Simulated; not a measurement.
# Formation energy of Al_Ti in K₂TiF₆

Al on a Ti site (Al_Ti) in K₂TiF₆ (P3̄m1), in a supercell of 54 atoms, by PBEsol. Formation energies are given with chemical potentials of the pure elements. For Ti that is the Ti-rich limit. Other conditions shift all charge states alike, by an amount that depends on the compounds of Al too. The solid line is the lowest formation energy, dotted lines continue each charge state, and the slope is the charge.

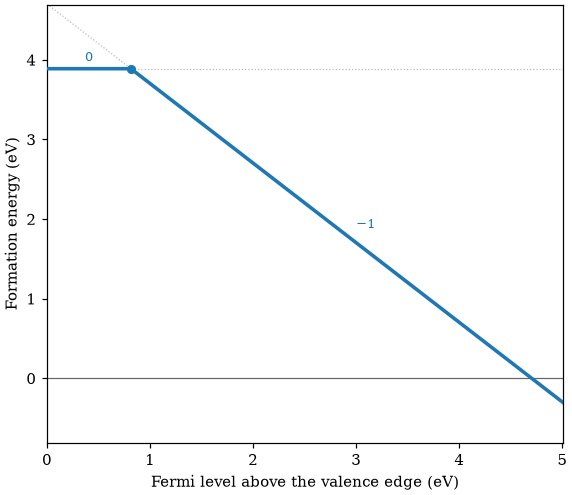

From the valence edge to the conduction edge the lowest charge state goes 0 → −1. The transition level is ε(0/−1) = 0.81 eV above the valence edge. The formation energy is negative above about 4.7 eV; the crystal would take up the defect until the Fermi level leaves that range.

Charge states from 0 to −1 were run. Charged states carry corrections for the periodic images and the potential's zero, of up to 0.40 eV. The gap of 5.01 eV is that of PBEsol, which is as a rule too small; with a hybrid functional levels can move by an eV or more too. The chemical potential of Al is that of the pure element; where a compound with the host's elements holds it more firmly, the true limit is lower, which raises all these energies alike and leaves the levels alone.

Unless a measurement is named, the values are calculated.

Measured cost of this study's runs, whether or not they are used above, all on 4 threads of Arm Neoverse V1, shared host:

| run | level | formula | atoms | charge | k-mesh | cutoff | runs | wall time |
| --- | --- | --- | --- | --- | --- | --- | --- | --- |
| relaxation of atoms | PBEsol | K12Ti5AlF36 | 54 | -1 | 1×1×1 | 420 eV | 1 | 52 s |
| relaxation of atoms | PBEsol, spin-polarised | K12Ti5AlF36 | 54 | 0 | 1×1×1 | 420 eV | 1 | 4.4 min |
| relaxation of atoms | PBEsol | K2TiF6 | 27 | 0 | 1×1×2 | 420 eV | 1 | 4.8 s |
| SCF and bands | PBEsol | K2TiF6 | 9 | 0 | 6×6×6 | 420 eV | 2 | 9.9 s each |
| SCF, from a saved state | PBEsol | K12Ti5AlF36 | 54 | -1 | 2×2×2 | 420 eV | 1 | 56 s |
| SCF, from a saved state | PBEsol, spin-polarised | K12Ti5AlF36 | 54 | 0 | 2×2×2 | 420 eV | 1 | 5.2 min |
| SCF and fields at the nuclei, from a saved state | PBEsol, spin-polarised | K12Ti5AlF36 | 54 | 0 | 2×2×2 | 420 eV | 1 | 4.9 min |
| SCF | PBEsol | K2TiF6 | 27 | 0 | 2×2×4 | 420 eV | 1 | 10 s |
| place-levels (post-processing) | PBEsol | K12Ti5AlF36 | 54 | 0 | – | – | 1 | 0.22 s |

Each time is that of one step. Some steps read the files of earlier runs, which need not all be listed here.
